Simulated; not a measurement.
**Geometry relaxation, with input and output: Ti2FeS4 (part 1 of 3)**

- system: Ti2FeS4 (7 atoms in the cell)
- method: DFT PBE+U, scalar-relativistic, plane waves, PAW, Ueff = 4 eV on Fe d, spin-polarised

The structure derives from a Materials Project entry. Figures and captions count atoms from 1; the log counts them from 0 in places.

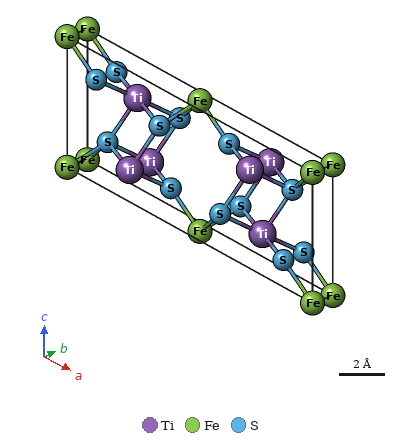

*The starting structure (ball-and-stick view of the cell 2 times as large as that of the calculation, set on its symmetry axes, seen slightly off an axis).*

Near neighbours in the crystal (not all of them lie inside the picture): Ti has 6 S at 2.42 to 2.48 Å; Fe has 6 S at 2.34 to 2.42 Å; S has 1 Fe at 2.34 Å and 3 Ti at 2.42 to 2.44 Å; S has 2 Fe at 2.42 Å and 3 Ti at 2.47 to 2.48 Å.

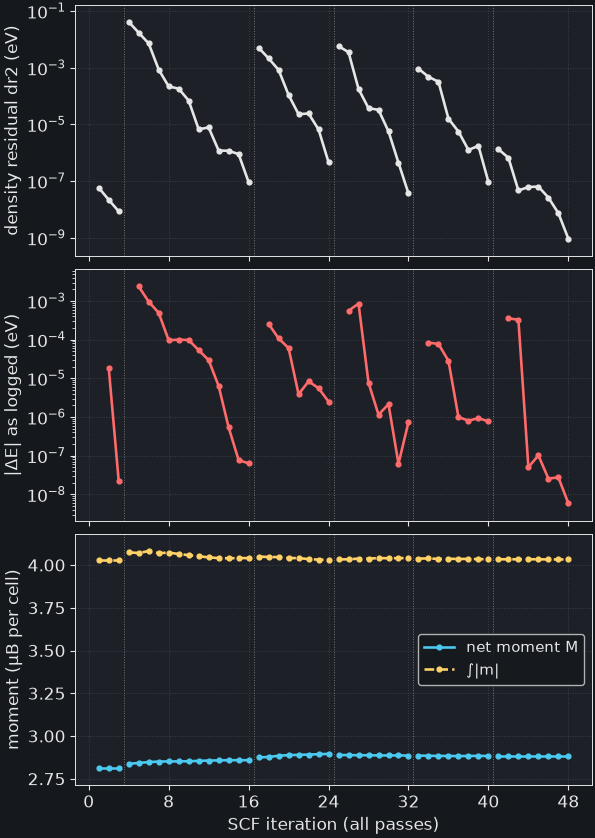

*Convergence of the self-consistent field: density residual dr2, size of the energy change and magnetic moment against the SCF iteration. The dotted lines part the SCF passes of the relaxation: geometry steps, rejected trials and re-solves on a re-selected basis.*

The 6 passes take 3 to 13 iterations each, 48 in all. The net moment stays at 2.9 μB per cell.

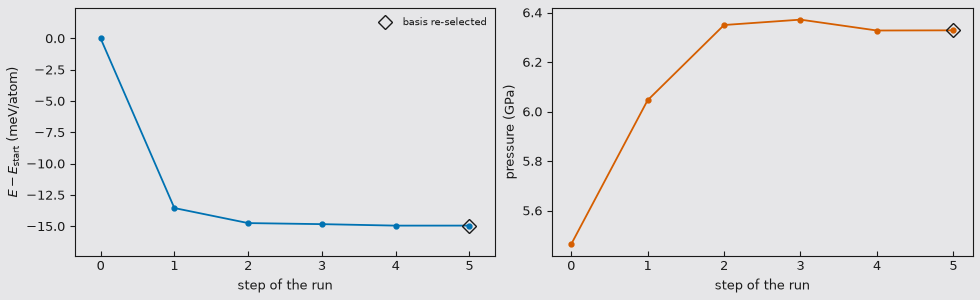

*Progress of the relaxation, step by step (the first geometry is step 0 here and step 1 in the log).*

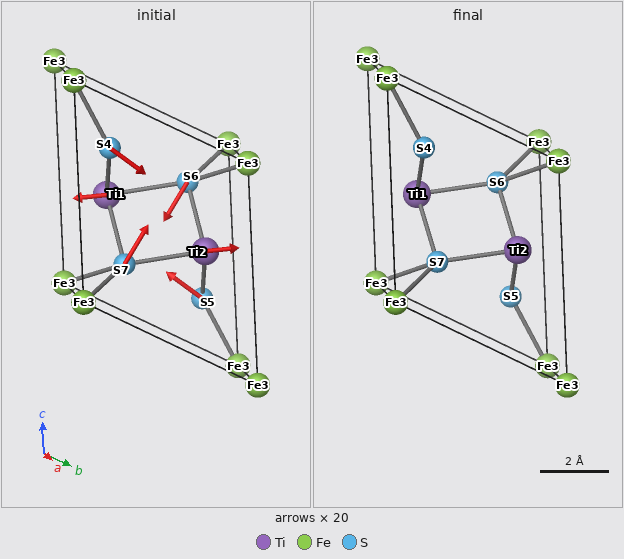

*Before (left) and after (right) the relaxation, at one scale (ball-and-stick view of the reduced cell, seen slightly off an axis). The red arrows give the displacements (without the part carried along by the change of the cell), magnified 20 times.*

The largest moves relative to the cell, 0.070 Å, are those of S4, S5, S6 and S7. By element the largest moves are S 0.070 Å, Ti 0.052 Å. Fe stays in place. The drawn cell changes at constant volume: a 3.362 → 3.368 Å (+0.2 %), b 5.908 → 5.839 Å (−1.2 %), c 6.642 → 6.706 Å (+1.0 %), β 104.7° → 104.5°. Among the contacts that change: Fe3–S4 2.344 → 2.409 Å, Fe3–S6 2.416 → 2.459 Å, Ti1–S5 2.441 → 2.414 Å, Ti1–S7 2.484 → 2.461 Å. Among the angles that change: S5–Ti2–S6 178.4° → 174.5°, S6–Ti2–S7 89.9° → 87.3°, Ti1–S6–Ti2 90.1° → 92.7°. The space group stays C2/m (No. 12). Over 4 geometry steps the energy falls by 14.9 meV per atom. The largest force component goes from 0.68 to 0.0067 eV/Å. The pressure goes from 5.46 to 6.33 GPa. A last SCF at the same geometry on a re-selected plane-wave basis shifts the energy by +0.0 meV per atom. (Atoms are counted from 1 in the order of the input.)

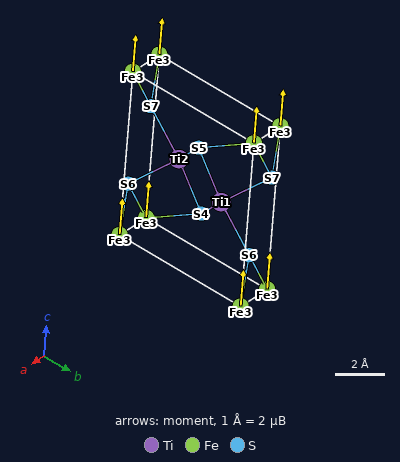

*Magnetic moments of the sites as yellow arrows (ball-and-stick view of the reduced cell, seen slightly off an axis; atoms are numbered from 1 in the order of the input); small moments hardly show. The run is collinear, so the axis drawn is arbitrary.*

Site moments: Fe3 (3.14 μB); Ti1, Ti2 (−0.18 μB). They are counted near the atoms and needn't add up to the moment of the cell.

These pictures come from the run below.

Input:
```yaml
crystal:
  lattice:
    - [6.42529, -1.681109, 0.0]
    - [6.42529, 1.681109, 0.0]
    - [-2.670442, 0.0, 5.269907]
  atoms:
    - { symbol: Ti, position: [0.255098, 0.255098, 0.244938], spin: -0.21 }
    - { symbol: Ti, position: [0.744902, 0.744902, 0.755062], spin: -0.21 }
    - { symbol: Fe, position: [0.0, 0.0, 0.0], spin: 3.37 }
    - { symbol: S, position: [0.881369, 0.881369, 0.20649] }
    - { symbol: S, position: [0.118631, 0.118631, 0.79351] }
    - { symbol: S, position: [0.376375, 0.376375, 0.709026] }
    - { symbol: S, position: [0.623625, 0.623625, 0.290974] }
basis:
  ecutwfc: 420
  ecutrho_ratio: 4
kpoints:
  mp_grid: { grid: [6, 6, 4] }
hamiltonian:
  xc: pbe
  hubbard: { sites: [{ species: Fe, l: d, u_eff: 4.0 }] }
  pseudopotentials: { kind: paw, frozen_core: stored }
scf:
  occupations: { method: gaussian, width: 0.05 }
  lower_state_search: "off"
output:
  forces: true
  stress: true
  eigenvalues: true
  populations: true
magnetization:
  spin_polarized: true
relax:
  f_tol: 0.04
  max_steps: 40
  cell: { stress_tol: 0.4, fix: [volume] }
checkpoint:
  read: start.run
  write: ck
  compress: false
  write_wavefunctions: false
  write_every: 100000
```

Command:
```bash
dft run input.yaml --threads 8 --pin off --max-ram 22528MiB --backend cpu --events-out ev --progress --plain --runs-dir out
```

Log:
```
Warning: checkpoint.read: spin seed differs: saved a2d7116d3479…, current 2a4e593c054d…; the loaded state replaces the seed-built initial guess (but the starting_ns of a DFT+U solve that opens without the state's occupation matrices), so the run may converge into the producing seed's basin, or, where the symmetry group that follows from this deck's starting moments and starting_ns does not hold the saved magnetisation, lose that magnetisation at its first build. Where atoms have moved since the state was saved, this difference can also decide whether moments are moved with them. A self-consistent run of this deck without the state starts from its starting moments and, under a DFT+U term, its starting_ns
checkpoint.read: the saved state is not known to keep all of this run's symmetry; the run is made under 2 of its 4 symmetry operations, on 76 k-points of its mesh in the place of 47
Ti: projections on atomic orbitals take those of the free atom [Ne] 3s2 3p6 3d2 4s2, of charge +0.00 (hamiltonian.pseudopotentials.projection_atoms); the dataset's partial waves leave at most 4.1e-7 of an orbital's norm unspanned inside its sphere
Fe: projections on atomic orbitals take those of the free atom [Ne] 3s2 3p6 3d6 4s2, of charge +0.00 (hamiltonian.pseudopotentials.projection_atoms); the dataset's partial waves leave at most 1.1e-6 of an orbital's norm unspanned inside its sphere
S: projections on atomic orbitals take those of the free atom [Ne] 3s2 3p4, of charge +0.00 (hamiltonian.pseudopotentials.projection_atoms); the dataset's partial waves leave at most 1.6e-7 of an orbital's norm unspanned inside its sphere
Engine: dft, aarch64-unknown-linux-gnu
Pseudopotentials: kind: paw
Pseudopotential: Ti, paw, valence charge 12, recommended cutoff 420 eV (normal), Ti.paw
Pseudopotential: Fe, paw, valence charge 16, recommended cutoff 420 eV (normal), Fe.paw
Pseudopotential: S, paw, valence charge 6, recommended cutoff 420 eV (normal), S.paw
Functional definition: PBE
  parameter kappa = 0.804
  parameter beta = 0.06672455060314922
  exchange = pbe_x(kappa = kappa, mu = beta*pi^2/3)
  correlation = pbe_c(beta = beta)
Crystal: 7 atoms, lattice volume = 113.847 Å³
Basis set: ecut = 420 eV, 2235 PW (Γ), exchange–correlation on 90×90×80 points (8 copies of the dense FFT grid, shifted against one another)
Bands: 41, of which v1, the nominal top of the filled ones, is band 32 counted from 1 (31 counted from 0)
Symmetry: 2 space group operations
k-points: 76 of 144
Non-local potential: Ti, projectors of the file, l = 0: 3, l = 1: 2, l = 2: 3, l = 3: 1
Non-local potential: Fe, projectors of the file, l = 0: 3, l = 1: 2, l = 2: 3, l = 3: 1
Non-local potential: S, projectors of the file, l = 0: 2, l = 1: 2, l = 2: 2
PAW form: soft (Blöchl's): semilocal exchange-correlation on the pseudo side does not see the compensation charge
PAW one-centre angular grid: Ti, 590 points (default); XC on 64 Gauss nodes
PAW one-centre angular grid: Fe, 590 points (default); XC on 64 Gauss nodes
PAW one-centre angular grid: S, 110 points (default); XC on 64 Gauss nodes
Initial density: read from a saved state, or passed on in memory by an earlier SCF of this step, an earlier step, the calling program or the single point that the run made first
Stability of the state it starts from, as read at its close in the collinear treatment: not read negative (Ritz values of 1 − χ₀K, real part plus size of imaginary part, from 0.22 to 0.25, by its mixing steps under the symmetry group of the SCF that read it); nothing settles its magnetic order
Starting moments: Σ|m| = 3.79 μB on 3 of 7 sites; this step starts from the density that it was given
Initial wavefunctions: pseudopotential atomic-orbital guess
Functional: x = pbe(κ = 0.804, μ = 0.2195149727645171), c = pbe(β = 0.06672455060314922)
iter 1 solved again at ethr=1.63e-7 eV; its pass at ethr=3.10e-3 eV (dr2=1.05e-4 eV) is discarded
SCF iter   1: F=—  HF=-13094.058198 eV  |F-HF|=—  |Δ(HF+E_count)|=         —  Δρ=6.30e-6 (↑4.55e-6 ↓6.30e-6)  dr2=5.84e-8  dr2_m=9.79e-9  M=2.814 μB ∫|m|=4.029 μB  β_m=0.30  ethr=1.63e-7  ⟨swp⟩=3.1  Hψ=40460  notcnv=0
eigensolver tolerance schedule: the retry pair's looser diagonalisation over-reported the residual by 1788.36 of it (diagonalisation noise at 0.10 of the residual, at the tolerance the schedule requests for it); recorded, not acted on — ethr = c·dr2/N_el stays at c = 1.0e-1
preconditioner: auto → Kerker (q_TF=auto, 2.479 Å⁻¹)  [metal: Δε(μ)=0.002 eV  Ē_g=7.402 eV  σ=0.050 eV  W_gap=0.02  n_scr=34 (ndim 8)  ℏωp=22.0 eV  f_vac=0.008  D(μ)=4.39/eV (n_scr^D=38)]
spin=Collinear: Kerker preconditioning applied to the charge; magnetization (m = ρ↑ − ρ↓) channel mixes plain (no charge-response kernel on spin).
SCF iter   2: F=—  HF=-13094.058217 eV  |F-HF|=—  |Δ(HF+E_count)|=   1.87e-5  Δρ=5.84e-6 (↑1.30e-6 ↓5.84e-6)  dr2=2.19e-8  dr2_m=1.10e-8  M=2.814 μB ∫|m|=4.029 μB  β_m=0.39  ethr=9.13e-11  ⟨swp⟩=6.6  Hψ=24068  notcnv=0
SCF iter   3: F=-13094.058217 eV  HF=-13094.058217 eV  |F-HF|=2.30e-8  |Δ(HF+E_count)|=   2.21e-8  Δρ=4.91e-6 (↑1.88e-6 ↓4.91e-6)  dr2=8.55e-9  dr2_m=9.11e-9  M=2.814 μB ∫|m|=4.029 μB  ethr=3.43e-11  ⟨swp⟩=2.0  Hψ=17751  notcnv=0
SCF 1 converged in 3 iterations: F = -13094.058217 eV  dr2 = 8.55e-9
  greatest PAW one-centre occupation: 1.004 electrons in one spin orbital (limit 2), on the Fe atom at site 2 (counted from 0), in its partial waves of l = 1
relax step   1: F+E_penalty+E_count = -13094.05821658 eV  Δ(F+E_penalty+E_count) = +0.000e0 eV  max|allowed force component| = 6.811e-1 eV/Å  Δτ_max = 0.0000 Å  P = +5.464 GPa  Ω = 113.847 Å³  fix = [volume]  reactions: volume +5.464 GPa  (3 SCF iters, dr2 threshold 1.00e-7 eV, accepted)
Basis set: ecut = 420 eV, 2255 PW (Γ), exchange–correlation on 90×90×80 points (8 copies of the dense FFT grid, shifted against one another)
Initial density: handed on by an earlier stage of this run
Initial wavefunctions: those handed on with the density
iter 1 solved again at ethr=6.43e-5 eV; its pass at ethr=3.10e-3 eV (dr2=4.11e-2 eV) is discarded
SCF iter   1: F=—  HF=-13094.156668 eV  |F-HF|=—  |Δ(HF+E_count)|=         —  Δρ=3.06e-3 (↑2.73e-3 ↓3.06e-3)  dr2=4.18e-2  dr2_m=3.11e-3  M=2.838 μB ∫|m|=4.074 μB  β_m=0.30  ethr=6.43e-5  ⟨swp⟩=1.1  Hψ=31237  notcnv=0
preconditioner: auto → Kerker (q_TF=auto, 2.479 Å⁻¹)  [metal: Δε(μ)=0.000 eV  Ē_g=7.402 eV  σ=0.050 eV  W_gap=0.00  n_scr=38 (ndim 8)  ℏωp=22.0 eV  f_vac=0.008  D(μ)=4.37/eV (n_scr^D=38)]
spin=Collinear: Kerker preconditioning applied to the charge; magnetization (m = ρ↑ − ρ↓) channel mixes plain (no charge-response kernel on spin).
SCF iter   2: F=—  HF=-13094.154300 eV  |F-HF|=—  |Δ(HF+E_count)|=   2.37e-3  Δρ=2.07e-3 (↑1.95e-3 ↓2.07e-3)  dr2=1.74e-2  dr2_m=1.70e-3  M=2.843 μB ∫|m|=4.071 μB  β_m=0.56  ethr=6.43e-5  ⟨swp⟩=2.1  Hψ=7215  notcnv=0
SCF iter   3: F=—  HF=-13094.153339 eV  |F-HF|=—  |Δ(HF+E_count)|=   9.61e-4  Δρ=1.26e-3 (↑5.77e-4 ↓1.26e-3)  dr2=7.26e-3  dr2_m=3.32e-4  M=2.848 μB ∫|m|=4.082 μB  β_m=0.55  ethr=2.73e-5  ⟨swp⟩=2.1  Hψ=9071  notcnv=0
SCF iter   4: F=—  HF=-13094.152845 eV  |F-HF|=—  |Δ(HF+E_count)|=   4.94e-4  Δρ=5.84e-4 (↑4.46e-4 ↓5.84e-4)  dr2=8.68e-4  dr2_m=2.18e-5  M=2.851 μB ∫|m|=4.070 μB  β_m=0.50  ethr=1.13e-5  ⟨swp⟩=2.1  Hψ=8480  notcnv=0
SCF iter   5: F=—  HF=-13094.152748 eV  |F-HF|=—  |Δ(HF+E_count)|=   9.64e-5  Δρ=2.24e-4 (↑1.95e-4 ↓2.24e-4)  dr2=2.20e-4  dr2_m=1.18e-5  M=2.852 μB ∫|m|=4.073 μB  β_m=0.70  ethr=1.36e-6  ⟨swp⟩=2.0  Hψ=11229  notcnv=0
SCF iter   6: F=—  HF=-13094.152848 eV  |F-HF|=—  |Δ(HF+E_count)|=   1.00e-4  Δρ=3.44e-4 (↑6.59e-5 ↓3.44e-4)  dr2=1.84e-4  dr2_m=2.56e-5  M=2.852 μB ∫|m|=4.065 μB  β_m=0.85  ethr=3.43e-7  ⟨swp⟩=2.2  Hψ=8221  notcnv=0
SCF iter   7: F=—  HF=-13094.152946 eV  |F-HF|=—  |Δ(HF+E_count)|=   9.79e-5  Δρ=2.00e-4 (↑5.07e-5 ↓2.00e-4)  dr2=6.99e-5  dr2_m=8.23e-6  M=2.853 μB ∫|m|=4.058 μB  β_m=0.93  ethr=2.87e-7  ⟨swp⟩=2.1  Hψ=8656  notcnv=0
SCF iter   8: F=—  HF=-13094.153000 eV  |F-HF|=—  |Δ(HF+E_count)|=   5.36e-5  Δρ=7.96e-5 (↑4.22e-5 ↓7.96e-5)  dr2=6.75e-6  dr2_m=1.95e-6  M=2.855 μB ∫|m|=4.052 μB  β_m=0.96  ethr=1.09e-7  ⟨swp⟩=2.1  Hψ=11140  notcnv=0
SCF iter   9: F=—  HF=-13094.153030 eV  |F-HF|=—  |Δ(HF+E_count)|=   2.96e-5  Δρ=6.29e-5 (↑2.16e-5 ↓6.29e-5)  dr2=7.85e-6  dr2_m=7.55e-7  M=2.857 μB ∫|m|=4.045 μB  β_m=0.98  ethr=1.05e-8  ⟨swp⟩=2.4  Hψ=11320  notcnv=0
SCF iter  10: F=—  HF=-13094.153036 eV  |F-HF|=—  |Δ(HF+E_count)|=   6.36e-6  Δρ=2.07e-5 (↑1.25e-5 ↓2.07e-5)  dr2=1.20e-6  dr2_m=6.22e-8  M=2.858 μB ∫|m|=4.041 μB  β_m=0.99  ethr=1.05e-8  ⟨swp⟩=2.1  Hψ=11180  notcnv=0
SCF iter  11: F=—  HF=-13094.153036 eV  |F-HF|=—  |Δ(HF+E_count)|=   5.40e-7  Δρ=2.14e-5 (↑7.30e-6 ↓2.14e-5)  dr2=1.18e-6  dr2_m=6.33e-8  M=2.859 μB ∫|m|=4.040 μB  β_m=1.00  ethr=1.09e-9  ⟨swp⟩=6.4  Hψ=26360  notcnv=0
SCF iter  12: F=—  HF=-13094.153036 eV  |F-HF|=—  |Δ(HF+E_count)|=   7.68e-8  Δρ=1.95e-5 (↑8.08e-6 ↓1.95e-5)  dr2=8.97e-7  dr2_m=4.75e-8  M=2.859 μB ∫|m|=4.041 μB  β_m=1.00  ethr=1.85e-9  ⟨swp⟩=1.6  Hψ=6404  notcnv=0
SCF iter  13: F=-13094.153036 eV  HF=-13094.153036 eV  |F-HF|=6.90e-8  |Δ(HF+E_count)|=   6.36e-8  Δρ=6.77e-6 (↑9.97e-7 ↓6.77e-6)  dr2=9.24e-8  dr2_m=1.09e-8  M=2.859 μB ∫|m|=4.041 μB  ethr=1.09e-9  ⟨swp⟩=4.4  Hψ=19237  notcnv=0
SCF 2 converged in 13 iterations: F = -13094.153036 eV  dr2 = 9.24e-8
relax step   2: F+E_penalty+E_count = -13094.15303636 eV  Δ(F+E_penalty+E_count) = -9.482e-2 eV  max|allowed force component| = 1.600e-1 eV/Å  Δτ_max = 0.0562 Å  P = +6.046 GPa  Ω = 113.847 Å³  energy of the carried Pulay correction = +1.782e-17 eV  fix = [volume]  reactions: volume +6.046 GPa  (13 SCF iters, dr2 threshold 7.00e-7 eV, accepted)
iter 1 solved again at ethr=7.75e-6 eV; its pass at ethr=3.10e-3 eV (dr2=4.96e-3 eV) is discarded
SCF iter   1: F=—  HF=-13094.161857 eV  |F-HF|=—  |Δ(HF+E_count)|=         —  Δρ=1.07e-3 (↑9.32e-4 ↓1.07e-3)  dr2=5.13e-3  dr2_m=3.85e-4  M=2.875 μB ∫|m|=4.050 μB  β_m=0.30  ethr=7.75e-6  ⟨swp⟩=1.6  Hψ=31559  notcnv=0
preconditioner: auto → Kerker (q_TF=auto, 2.479 Å⁻¹)  [metal: Δε(μ)=0.007 eV  Ē_g=7.441 eV  σ=0.050 eV  W_gap=0.08  n_scr=38 (ndim 8)  ℏωp=22.0 eV  f_vac=0.009  D(μ)=3.94/eV (n_scr^D=38)]
spin=Collinear: Kerker preconditioning applied to the charge; magnetization (m = ρ↑ − ρ↓) channel mixes plain (no charge-response kernel on spin).
SCF iter   2: F=—  HF=-13094.161602 eV  |F-HF|=—  |Δ(HF+E_count)|=   2.55e-4  Δρ=7.44e-4 (↑6.56e-4 ↓7.44e-4)  dr2=2.16e-3  dr2_m=2.16e-4  M=2.878 μB ∫|m|=4.047 μB  β_m=0.56  ethr=7.75e-6  ⟨swp⟩=1.0  Hψ=6237  notcnv=0
SCF iter   3: F=—  HF=-13094.161494 eV  |F-HF|=—  |Δ(HF+E_count)|=   1.08e-4  Δρ=4.06e-4 (↑2.43e-4 ↓4.06e-4)  dr2=8.45e-4  dr2_m=3.80e-5  M=2.885 μB ∫|m|=4.047 μB  β_m=0.55  ethr=3.37e-6  ⟨swp⟩=2.1  Hψ=8234  notcnv=0
SCF iter   4: F=—  HF=-13094.161434 eV  |F-HF|=—  |Δ(HF+E_count)|=   6.06e-5  Δρ=2.21e-4 (↑1.62e-4 ↓2.21e-4)  dr2=1.10e-4  dr2_m=6.75e-6  M=2.889 μB ∫|m|=4.041 μB  β_m=0.49  ethr=1.32e-6  ⟨swp⟩=2.3  Hψ=8270  notcnv=0
SCF iter   5: F=—  HF=-13094.161430 eV  |F-HF|=—  |Δ(HF+E_count)|=   3.89e-6  Δρ=8.84e-5 (↑7.52e-5 ↓8.84e-5)  dr2=2.30e-5  dr2_m=3.33e-6  M=2.890 μB ∫|m|=4.041 μB  β_m=0.74  ethr=1.72e-7  ⟨swp⟩=2.0  Hψ=10580  notcnv=0
SCF iter   6: F=—  HF=-13094.161438 eV  |F-HF|=—  |Δ(HF+E_count)|=   8.37e-6  Δρ=1.24e-4 (↑3.27e-5 ↓1.24e-4)  dr2=2.45e-5  dr2_m=3.75e-6  M=2.892 μB ∫|m|=4.035 μB  β_m=0.87  ethr=3.59e-8  ⟨swp⟩=2.1  Hψ=8250  notcnv=0
SCF iter   7: F=—  HF=-13094.161444 eV  |F-HF|=—  |Δ(HF+E_count)|=   5.57e-6  Δρ=6.05e-5 (↑1.36e-5 ↓6.05e-5)  dr2=6.67e-6  dr2_m=8.98e-7  M=2.894 μB ∫|m|=4.032 μB  β_m=0.94  ethr=3.59e-8  ⟨swp⟩=2.0  Hψ=8547  notcnv=0
SCF iter   8: F=-13094.161446 eV  HF=-13094.161446 eV  |F-HF|=1.65e-9  |Δ(HF+E_count)|=   2.51e-6  Δρ=2.05e-5 (↑9.42e-6 ↓2.05e-5)  dr2=4.63e-7  dr2_m=1.59e-7  M=2.896 μB ∫|m|=4.030 μB  ethr=1.09e-9  ⟨swp⟩=3.9  Hψ=27987  notcnv=0
SCF 3 converged in 8 iterations: F = -13094.161446 eV  dr2 = 4.63e-7
relax step   3: F+E_penalty+E_count = -13094.16144610 eV  Δ(F+E_penalty+E_count) = -8.410e-3 eV  max|allowed force component| = 8.175e-2 eV/Å  Δτ_max = 0.0213 Å  P = +6.350 GPa  Ω = 113.847 Å³  energy of the carried Pulay correction = +1.188e-17 eV  fix = [volume]  reactions: volume +6.350 GPa  (8 SCF iters, dr2 threshold 7.00e-7 eV, accepted)
iter 1 solved again at ethr=9.43e-6 eV; its pass at ethr=3.10e-3 eV (dr2=6.03e-3 eV) is discarded
```

The PBE+U fixed-volume relaxation behind this (7 atoms in its input) took 38 s of wall time on 8 threads of Arm Neoverse V2, with a peak memory of 1.2 GiB. The host was shared, and the program was a development build.
